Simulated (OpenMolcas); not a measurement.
Cu³⁺: multiconfigurational calculation

System: Cu³⁺, among 6 point charges of −1.5 e at 2.32 Å, tetragonal octahedron (D4h), axial distortion 0.93, whose field is part of the energies.
Method: state-averaged SS-CASPT2, IPEA shift 0.25, imaginary shift 0.1 hartree, closed shells 3s 3p correlated, active space 8 electrons in the shell 3d, basis ANO-RCC-VDZP, DKH2 scalar Hamiltonian, spin-orbit coupling by RASSI with atomic mean-field integrals (OpenMolcas).

## The input
```
&GATEWAY
Coord
1

Cu 0.0 0.0 0.0
Basis=ANO-RCC-VDZP
Group=XYZ
NoMove
AngMom=0.0 0.0 0.0
AMFI
XField
3 Angstrom 0
2.320000 0.000000 0.000000 -1.500000
0.000000 2.320000 0.000000 -1.500000
0.000000 0.000000 2.157600 -1.500000
&SEWARD
&RASSCF
FileOrb=start.orb
Symmetry=1
Spin=3
nActEl=8 0 0
Inactive=3 6
Ras2=5 0
CIRoot=10 10 1
SDav=10
CIMx=300
Iter=120 100
PrWF=0.3
OrbListing=Nothing
MaxOrb=0
>>> COPY $Project.JobIph JOB001
&RASSCF
FileOrb=start.orb
Symmetry=1
Spin=1
nActEl=8 0 0
Inactive=3 6
Ras2=5 0
CIRoot=15 15 1
SDav=15
CIMx=300
Iter=120 100
PrWF=0.3
OrbListing=Nothing
MaxOrb=0
>>> COPY $Project.JobIph JOB002
&RASSI
NrOfJobIphs=2 10 15
1 2 3 4 5 6 7 8 9 10
1 2 3 4 5 6 7 8 9 10 11 12 13 14 15
IphNames
JOB001
JOB002
EJob
SpinOrbit
DIPRint=1.0
SOCoupling=1000.0
Subsets=2
Property=9
'ANGMOM' 1 'ANGMOM' 2 'ANGMOM' 3 'MLTPL  1' 1 'MLTPL  1' 2 'MLTPL  1' 3
'AMFI' 1 'AMFI' 2 'AMFI' 3
SOProperty=3
'ANGMOM' 1 'ANGMOM' 2 'ANGMOM' 3
>>> COPY JOB001 $Project.JobIph
&CASPT2
Multistate=10 1 2 3 4 5 6 7 8 9 10
NoMult
Frozen=2 3
IPEA=0.25
Imaginary=0.1
MaxIter=60
WThr=0.0 0.3 0.05
PrWF=0.5
NoMix
>>> COPY JOB002 $Project.JobIph
&CASPT2
Multistate=15 1 2 3 4 5 6 7 8 9 10 11 12 13 14 15
NoMult
Frozen=2 3
IPEA=0.25
Imaginary=0.1
MaxIter=60
WThr=0.0 0.3 0.05
PrWF=0.5
NoMix
```

The file start.orb holds starting orbitals from an earlier step. A driver script formed the levels outside the program, from RASSI's spin-orbit matrix and the CASPT2 energies (for multi-state variants, the effective Hamiltonian), averaged over the components of each term or state. The log and the time are those of the CASPT2 step.

Hardware: 1 thread of Intel Xeon (Emerald Rapids), 192 GiB of memory available, shared host.

Launched with:
```bash
OMP_NUM_THREADS=1 MOLCAS_MEM=1689 MOLCAS_PROJECT=a pymolcas a.inp > a.log  # once for each step of the input, in one work folder
```

## Log (extracts)
```
--- CASPT2 ---
Orbital specifications:
      -----------------------

      Symmetry species                           1   2
                                                ag  au
      Frozen orbitals                            2   3
      Inactive orbitals                          1   3
      Active orbitals                            5   0
      Secondary orbitals                         7  13
      Deleted orbitals                           0   0
      Number of basis functions                 15  19
Type of calculation                        SS-CASPT2
      Fock operator                              state-specific
      IPEA shift                                 0.25
      Real shift                                 0.00
      Imaginary shift                            0.10
      The input orbitals will be transformed to quasi-canonical
Reference energy:       -1657.2311353638
      E2 (Non-variational):      -0.4147178184
      Shift correction:          -0.0000761374
      E2 (Variational):          -0.4147939558
      Total energy:           -1657.6459293196
      Residual norm:              0.0000000288
      Reference weight:           0.95074
      Contributions to the CASPT2 correlation energy
      Active & Virtual Only:         -0.2007130214
      One Inactive Excited:          -0.1649727837
      Two Inactive Excited:          -0.0490320134
Reference energy:       -1657.2262680004
      E2 (Non-variational):      -0.4138179773
      Shift correction:          -0.0000756107
      E2 (Variational):          -0.4138935880
      Total energy:           -1657.6401615884
      Residual norm:              0.0000000380
      Reference weight:           0.95094
      Contributions to the CASPT2 correlation energy
      Active & Virtual Only:         -0.2000641142
      One Inactive Excited:          -0.1647323321
      Two Inactive Excited:          -0.0490215311
::    CASPT2 Root  1     Total energy:  -1657.64592932
::    CASPT2 Root  2     Total energy:  -1657.64016159
::    CASPT2 Root  3     Total energy:  -1657.64129298
::    CASPT2 Root  4     Total energy:  -1657.64129297
::    CASPT2 Root  5     Total energy:  -1657.63775257
::    CASPT2 Root  6     Total energy:  -1657.63688593
::    CASPT2 Root  7     Total energy:  -1657.63688593
::    CASPT2 Root  8     Total energy:  -1657.55474787
::    CASPT2 Root  9     Total energy:  -1657.55474787
::    CASPT2 Root 10     Total energy:  -1657.54822172
--- CASPT2 ---
Orbital specifications:
      -----------------------

      Symmetry species                           1   2
                                                ag  au
      Frozen orbitals                            2   3
      Inactive orbitals                          1   3
      Active orbitals                            5   0
      Secondary orbitals                         7  13
      Deleted orbitals                           0   0
      Number of basis functions                 15  19
Type of calculation                        SS-CASPT2
      Fock operator                              state-specific
      IPEA shift                                 0.25
      Real shift                                 0.00
      Imaginary shift                            0.10
      The input orbitals will be transformed to quasi-canonical
Reference energy:       -1657.1448098477
      E2 (Non-variational):      -0.4315920264
      Shift correction:          -0.0000825607
      E2 (Variational):          -0.4316745871
      Total energy:           -1657.5764844348
      Residual norm:              0.0000000307
      Reference weight:           0.94765
      Contributions to the CASPT2 correlation energy
      Active & Virtual Only:         -0.2072311747
      One Inactive Excited:          -0.1671976627
      Two Inactive Excited:          -0.0571631891
Reference energy:       -1657.1431337715
      E2 (Non-variational):      -0.4310453617
      Shift correction:          -0.0000821814
      E2 (Variational):          -0.4311275432
      Total energy:           -1657.5742613147
      Residual norm:              0.0000000315
      Reference weight:           0.94779
      Contributions to the CASPT2 correlation energy
      Active & Virtual Only:         -0.2068911868
      One Inactive Excited:          -0.1670815341
      Two Inactive Excited:          -0.0570726408
::    CASPT2 Root  1     Total energy:  -1657.57648443
::    CASPT2 Root  2     Total energy:  -1657.57426131
::    CASPT2 Root  3     Total energy:  -1657.57332468
::    CASPT2 Root  4     Total energy:  -1657.57143314
::    CASPT2 Root  5     Total energy:  -1657.57143314
::    CASPT2 Root  6     Total energy:  -1657.52560473
::    CASPT2 Root  7     Total energy:  -1657.52226839
::    CASPT2 Root  8     Total energy:  -1657.52226839
::    CASPT2 Root  9     Total energy:  -1657.52222649
::    CASPT2 Root 10     Total energy:  -1657.52064551
::    CASPT2 Root 11     Total energy:  -1657.51798940
::    CASPT2 Root 12     Total energy:  -1657.51798940
::    CASPT2 Root 13     Total energy:  -1657.51311587
::    CASPT2 Root 14     Total energy:  -1657.51284360
::    CASPT2 Root 15     Total energy:  -1657.36411236
```

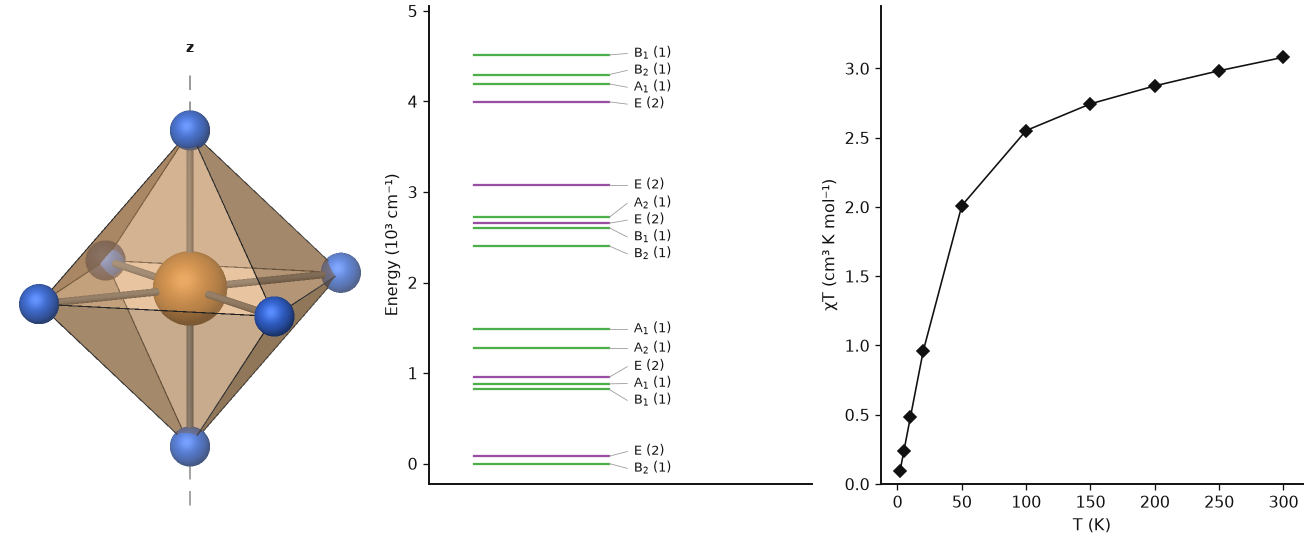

Cu³⁺ (3d⁸) among 6 point charges of −1.5 e at 2.32 Å, arranged as: tetragonal octahedron (D4h), axial distortion 0.93, with its levels and susceptibility. Labels give the representation in O, Td, D4 or D3 as the site allows (double group for half-integer spin) where it could be assigned and, in brackets, the degeneracy; spin-free states, where drawn, share the zero of the spin-orbit levels. Powder susceptibility by Van Vleck's formula. The ground level is B₂, non-degenerate, 100 % from states of spin multiplicity 3. The next level lies at 81 cm⁻¹ (E). χT is 0.0962 cm³ K mol⁻¹ at 2 K and 3.08 at 300 K, an effective moment of 4.96 μB.

## Key numbers

- outcome: converged
- energy of the lowest spin-free term: −1657.64593 hartree
- energy of the lowest spin-orbit level: −1657.65041 hartree
- CASPT2 correlation energy: −0.4148 hartree
- largest spread among components of a term: 0.0 cm⁻¹
- lowest reference weight: 0.943
- wall time: 1.3 s

## Remarks

Caveats: point charges lack covalency, field too small at true ligand charges.
